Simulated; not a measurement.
# C6H11NO3: a spread of methods and bases

Aim: run C6H11NO3 under a spread of inputs, and see what each costs and gives.

Computed with an electronic-structure code, Gaussian basis. Level: the settings change from run to run.

**1. The molecule**

The geometry comes from an earlier relaxation with PBE0-D4 in a triple-zeta def2 set; it is a stationary point, not always the lowest conformer.

SMILES `CN/C(=C\C(=O)OC)OC`, 21 atoms, charge 0, spin multiplicity 1.

Atoms are counted from 1 here; the program's logs count them from 0.

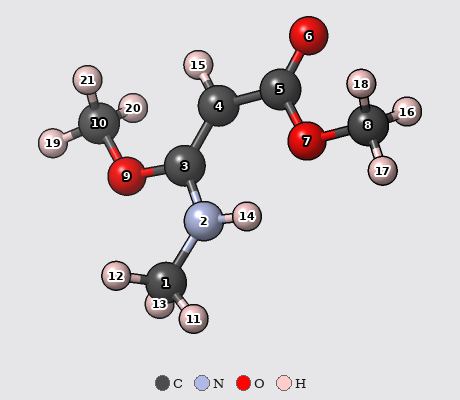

The geometry (carbon dark grey, nitrogen light blue, oxygen red, hydrogen pink); atoms are numbered from 1 in the order of the file.

**2. CCSD/cc-pVTZ-DK**

Set apart from the defaults: density fitting with cc-pVTZ-jkfit.

in.yaml

```yaml
crystal:
  periodic: [false, false, false]
  atoms:
    - {symbol: C, position_ang: [2.021269, -0.299358, -1.741604]}
    - {symbol: N, position_ang: [0.848973, -0.344669, -0.909573]}
    - {symbol: C, position_ang: [0.593329, 0.527293, 0.077912]}
    - {symbol: C, position_ang: [-0.519129, 0.535258, 0.878860]}
    - {symbol: C, position_ang: [-1.632237, -0.367728, 0.829416]}
    - {symbol: O, position_ang: [-2.597487, -0.325175, 1.557868]}
    - {symbol: O, position_ang: [-1.534560, -1.331369, -0.142143]}
    - {symbol: C, position_ang: [-2.632165, -2.229625, -0.201113]}
    - {symbol: O, position_ang: [1.585116, 1.419719, 0.196965]}
    - {symbol: C, position_ang: [1.488873, 2.418730, 1.190137]}
    - {symbol: H, position_ang: [1.967904, -1.128278, -2.446305]}
    - {symbol: H, position_ang: [2.085536, 0.632842, -2.309905]}
    - {symbol: H, position_ang: [2.939390, -0.402832, -1.157487]}
    - {symbol: H, position_ang: [0.134926, -1.037979, -1.059150]}
    - {symbol: H, position_ang: [-0.608415, 1.286925, 1.645214]}
    - {symbol: H, position_ang: [-2.743865, -2.768258, 0.740923]}
    - {symbol: H, position_ang: [-2.409005, -2.924507, -1.009484]}
    - {symbol: H, position_ang: [-3.560517, -1.694996, -0.407115]}
    - {symbol: H, position_ang: [2.392892, 3.017097, 1.095499]}
    - {symbol: H, position_ang: [1.443206, 1.977355, 2.188962]}
    - {symbol: H, position_ang: [0.611463, 3.050157, 1.028921]}
basis:
  gaussian: {orbitals: cc-pVTZ-DK, fitting: {mean_field: cc-pVTZ-jkfit}}
hamiltonian: {xc: {name: HF}}
correlation: {method: ccsd}
```

Run with:

```console
dft run in.yaml --threads 4 --pin off --events-out ev --progress --plain --max-ram 46080MiB --backend cuda --devices 0, --max-vram 37GiB
```

The log of the run:

```text
Functional definition: HF
  name "HF"
  cite "Fock, Z. Phys. 61, 126 (1930) doi:10.1007/BF01340294"
  parent pbe
  exchange = exact_x
  correlation = 0
1120 factors; integrals over basis functions are off by at most 6.9e-1 eV
mean field evaluation 1: about -13955.6617 eV, gradient 5.3e1 eV
mean field evaluation 2: about -13960.6481 eV, gradient 2.9e1 eV
mean field evaluation 4: about -13962.0684 eV, gradient 2.4e0 eV
mean field evaluation 8: about -13962.0859 eV, gradient 2.1e-4 eV
mean field evaluation 16: about -13962.0858 eV, gradient 1.2e-1 eV
mean field -13962.08591728 eV, -513.0971936182 hartree, gradient 1.4e-6 eV, S^2 0.000000; 0 other end points of the search recorded, 0 dependent functions left out
10 core orbitals not correlated: weight in the atoms' cores, before any rotation towards them, 1.000 or more for the frozen orbitals, at most 0.000 for the correlated occupied ones
reference -13962.08591728 eV, -513.0971936182 hartree; 29, 29 occupied and 415, 415 virtual orbitals, 1120 factors
second order -51.81193027 eV of doubles, -0.00000000 eV of singles
cycle   1  -51.53338107 eV  change    2.8e-1 eV  update   1.7e-1
cycle   2  -52.82393746 eV  change    -1.3e0 eV  update   5.1e-2
cycle   3  -53.13795169 eV  change   -3.1e-1 eV  update   2.7e-2
cycle   4  -53.11411557 eV  change    2.4e-2 eV  update   7.4e-3
cycle   5  -53.10425129 eV  change    9.9e-3 eV  update   3.7e-3
cycle   6  -53.10687394 eV  change   -2.6e-3 eV  update   1.3e-3
cycle   7  -53.10661058 eV  change    2.6e-4 eV  update   4.8e-4
cycle   8  -53.10605722 eV  change    5.5e-4 eV  update   1.8e-4
cycle   9  -53.10612792 eV  change   -7.1e-5 eV  update   8.6e-5
cycle  10  -53.10622786 eV  change   -1.0e-4 eV  update   3.7e-5
cycle  11  -53.10616045 eV  change    6.7e-5 eV  update   1.8e-5
Total energy: -14015.19207773 eV, -515.0488090181 hartree
Relativity: scalar
```

It took 14 s on 1 × H100 (card shared with other runs) with 4 threads of AMD EPYC 7R13, shared host; peak host memory 0.86 GiB.

T1 0.014.

**3. BHLYP/def2-mTZVPP**

Set apart from the defaults: a point charge of 0.50 e beside it.

in.yaml, as its differences from that of step 2:

```diff
@@ -25,4 +25,3 @@
 basis:
-  gaussian: {orbitals: cc-pVTZ-DK, fitting: {mean_field: cc-pVTZ-jkfit}}
-hamiltonian: {xc: {name: HF}}
-correlation: {method: ccsd}
+  gaussian: {orbitals: def2-mTZVPP, point_charges: [{charge: 0.50, position_ang: [5.796, -0.944, 0.468]}]}
+hamiltonian: {xc: {name: BHLYP}}
```

Run with:

```console
dft run in.yaml --threads 4 --pin off --events-out ev --progress --plain --max-ram 46080MiB --backend cpu
```

The log of the run:

```text
Functional definition: BHLYP
  name "BHLYP"
  cite "Becke, J. Chem. Phys. 98, 1372 (1993) doi:10.1063/1.464304"
  cite "Becke, Phys. Rev. A 38, 3098 (1988) doi:10.1103/PhysRevA.38.3098"
  cite "Lee, Yang & Parr, Phys. Rev. B 37, 785 (1988) doi:10.1103/PhysRevB.37.785"
  parameter a = 0.5
  exchange = (1 - a)*b88_x + a*exact_x
  correlation = lyp_c
2724 factors; their error is unknown
mean field evaluation 1: about -14020.1015 eV, gradient 6.9e1 eV
mean field evaluation 2: about -14021.7553 eV, gradient 6.5e1 eV
mean field evaluation 4: about -14028.9220 eV, gradient 3.6e0 eV
mean field evaluation 8: about -14028.9439 eV, gradient 9.5e-2 eV
mean field evaluation 16: about -14029.0108 eV, gradient 3.1e-4 eV
mean field -14029.01077432 eV, -515.5566367511 hartree, gradient 4.9e-5 eV, S^2 0.000000; 0 other end points of the search recorded, 0 dependent functions left out
reference -14029.01100550 eV, -515.5566452470 hartree; 39, 39 occupied and 226, 226 virtual orbitals, 2724 factors
Total energy: -14029.01100550 eV, -515.5566452470 hartree
```

Wall time 4.4 s (4 threads of AMD EPYC 7R13, shared host); peak memory 0.88 GiB.

**4. PBE/cc-pVTZ**

Set apart from the defaults: finite nuclei, the search for lower states set to off.

in.yaml, as its differences from that of step 3:

```diff
@@ -25,3 +25,5 @@
 basis:
-  gaussian: {orbitals: def2-mTZVPP, point_charges: [{charge: 0.50, position_ang: [5.796, -0.944, 0.468]}]}
-hamiltonian: {xc: {name: BHLYP}}
+  gaussian: {orbitals: cc-pVTZ, nuclear_model: gaussian}
+hamiltonian: {xc: {name: PBE}}
+scf: {lower_state_search: off}
+output: {forces: true}
```

Run with:

```console
dft run in.yaml --threads 4 --pin off --events-out ev --progress --plain --max-ram 46080MiB --backend cuda --devices 0, --max-vram 37GiB
```

The log of the run, shortened:

```text
Functional definition: PBE
  name "PBE"
  cite "Perdew, Burke & Ernzerhof, Phys. Rev. Lett. 77, 3865 (1996) doi:10.1103/PhysRevLett.77.3865"
  parent pbe
[...]
2320 factors; their error is unknown
[...]
mean field -14020.74009221 eV, -515.2526947898 hartree, gradient 9.8e-6 eV, S^2 0.000000; 0 other end points of the search recorded, 0 dependent functions left out
[...]
reference -14020.74014708 eV, -515.2526968061 hartree; 39, 39 occupied and 415, 415 virtual orbitals, 2320 factors
Total energy: -14020.74014708 eV, -515.2526968061 hartree
Atom 0 at     2.021269    -0.299358    -1.741604 Å, force     0.050603    -0.042481    -0.077397 eV/Å
Atom 1 at     0.848973    -0.344669    -0.909573 Å, force     0.136539    -0.162454    -0.229845 eV/Å
Atom 2 at     0.593329     0.527293     0.077912 Å, force    -0.233887    -0.041395     0.127398 eV/Å
[...]
Atom 13 at     0.134926    -1.037979    -1.059150 Å, force    -0.286269    -0.271582    -0.053213 eV/Å
Atom 14 at    -0.608415     1.286925     1.645214 Å, force    -0.028061     0.156868     0.167166 eV/Å
Atom 15 at    -2.743865    -2.768258     0.740923 Å, force    -0.057685    -0.131596     0.205182 eV/Å
Atom 16 at    -2.409005    -2.924507    -1.009484 Å, force     0.037633    -0.154406    -0.171083 eV/Å
Atom 17 at    -3.560517    -1.694996    -0.407115 Å, force    -0.229236     0.093488    -0.035999 eV/Å
Atom 18 at     2.392892     3.017097     1.095499 Å, force     0.192650     0.140078    -0.008360 eV/Å
Atom 19 at     1.443206     1.977355     2.188962 Å, force    -0.015650    -0.069477     0.240725 eV/Å
Atom 20 at     0.611463     3.050157     1.028921 Å, force    -0.193085     0.160215    -0.006965 eV/Å
Dipole moment:     0.702345     0.024218    -0.488915 e Å
Checks for a lower state left out: stability, starts, cluster_reference, orbital_swaps, neighbouring_geometries, increment
```

Run time: 2.4 s. Hardware: 1 × H100 (card shared with other runs) with 4 threads of AMD EPYC 7R13, shared host; peak host memory 0.96 GiB.

Largest force 1.340 eV/Å, dipole 4.11 D.

**5. PBE0-DH/aug-pcseg-2**

in.yaml, as its differences from that of step 4:

```diff
@@ -25,5 +25,3 @@
 basis:
-  gaussian: {orbitals: cc-pVTZ, nuclear_model: gaussian}
-hamiltonian: {xc: {name: PBE}}
-scf: {lower_state_search: off}
-output: {forces: true}
+  gaussian: {orbitals: aug-pcseg-2}
+hamiltonian: {xc: {name: PBE0-DH}}
```

The command is unchanged.

The log of the run, shortened:

```text
Functional definition: PBE0-DH
  name "PBE0-DH"
  cite "Brémond & Adamo, J. Chem. Phys. 135, 024106 (2011) doi:10.1063/1.3604569"
  cite "Perdew, Burke & Ernzerhof, Phys. Rev. Lett. 77, 3865 (1996) doi:10.1103/PhysRevLett.77.3865"
[...]
4316 factors; integrals over basis functions are off by at most 9.8e-4 eV
[...]
mean field -14013.87014793 eV, -515.0002289940 hartree, gradient 3.3e-6 eV, S^2 0.000000; 0 other end points of the search recorded, 1 dependent functions left out
10 core orbitals not correlated: weight in the atoms' cores, before any rotation towards them, 1.000 or more for the frozen orbitals, at most 0.000 for the correlated occupied ones
reference -14013.87019193 eV, -515.0002306110 hartree; 29, 29 occupied and 673, 673 virtual orbitals, 4316 factors
second order -63.21484672 eV of doubles, -0.00000000 eV of singles
Total energy: -14021.77204777 eV, -515.2906184571 hartree
```

Run time: 6.5 s. Hardware: 1 × H100 (card shared with other runs) with 4 threads of AMD EPYC 7R13, shared host; peak host memory 7.8 GiB.

**6. CCSD/def2-TZVP**

This run has correlated electrons set to all.

in.yaml, as its differences from that of step 5:

```diff
@@ -25,3 +25,4 @@
 basis:
-  gaussian: {orbitals: aug-pcseg-2}
-hamiltonian: {xc: {name: PBE0-DH}}
+  gaussian: {orbitals: def2-TZVP}
+hamiltonian: {xc: {name: HF}}
+correlation: {method: ccsd, electrons: all}
```

Same command.

The log of the run, shortened:

```text
Functional definition: HF
  name "HF"
  cite "Fock, Z. Phys. 61, 126 (1930) doi:10.1007/BF01340294"
  parent pbe
[...]
2571 factors; integrals over basis functions are off by at most 1.2e-3 eV
[...]
mean field -13955.11479452 eV, -512.8410095821 hartree, gradient 7.0e-6 eV, S^2 0.000000; 0 other end points of the search recorded, 0 dependent functions left out
reference -13955.11479452 eV, -512.8410095821 hartree; 39, 39 occupied and 337, 337 virtual orbitals, 2571 factors
second order -55.81496154 eV of doubles, -0.00000000 eV of singles
cycle   1  -55.79938640 eV  change    1.6e-2 eV  update   1.7e-1
[...]
cycle  10  -57.40085143 eV  change   -9.6e-5 eV  update   3.6e-5
Total energy: -14012.51564595 eV, -514.9504519645 hartree
```

Wall time 15 s (1 × H100 (card shared with other runs) with 4 threads of AMD EPYC 7R13, shared host); peak host memory 0.91 GiB.

T1 0.012.

**7. SVWN5/def2-mTZVP**

in.yaml, as its differences from that of step 6:

```diff
@@ -25,4 +25,3 @@
 basis:
-  gaussian: {orbitals: def2-TZVP}
-hamiltonian: {xc: {name: HF}}
-correlation: {method: ccsd, electrons: all}
+  gaussian: {orbitals: def2-mTZVP}
+hamiltonian: {xc: {name: SVWN5}}
```

Run with:

```console
dft run in.yaml --threads 4 --pin off --events-out ev --progress --plain --max-ram 46080MiB --backend cpu
```

The log of the run:

```text
Functional definition: SVWN5
  name "SVWN5"
  cite "Dirac, Proc. Camb. Phil. Soc. 26, 376 (1930) doi:10.1017/S0305004100016108"
  cite "Slater, Phys. Rev. 81, 385 (1951) doi:10.1103/PhysRev.81.385"
  cite "Vosko, Wilk & Nusair, Can. J. Phys. 58, 1200 (1980) doi:10.1139/p80-159"
  exchange = slater_x
  correlation = vwn5_c
2182 factors; their error is unknown
mean field evaluation 1: about -13899.4657 eV, gradient 1.1e2 eV
mean field evaluation 2: about -13869.6405 eV, gradient 1.6e2 eV
mean field evaluation 4: about -13922.3186 eV, gradient 1.6e1 eV
mean field evaluation 8: about -13922.8400 eV, gradient 2.4e-1 eV
mean field evaluation 16: about -13922.7305 eV, gradient 8.3e-3 eV
mean field -13922.73053063 eV, -511.6509098350 hartree, gradient 3.1e-5 eV, S^2 0.000000; 0 other end points of the search recorded, 0 dependent functions left out
reference -13922.73058554 eV, -511.6509118528 hartree; 39, 39 occupied and 199, 199 virtual orbitals, 2182 factors
Total energy: -13922.73058554 eV, -511.6509118528 hartree
```

Run time: 2.1 s. Hardware: 4 threads of AMD EPYC 7R13, shared host; peak memory 0.45 GiB.

(Continued in part 2 of 2.)
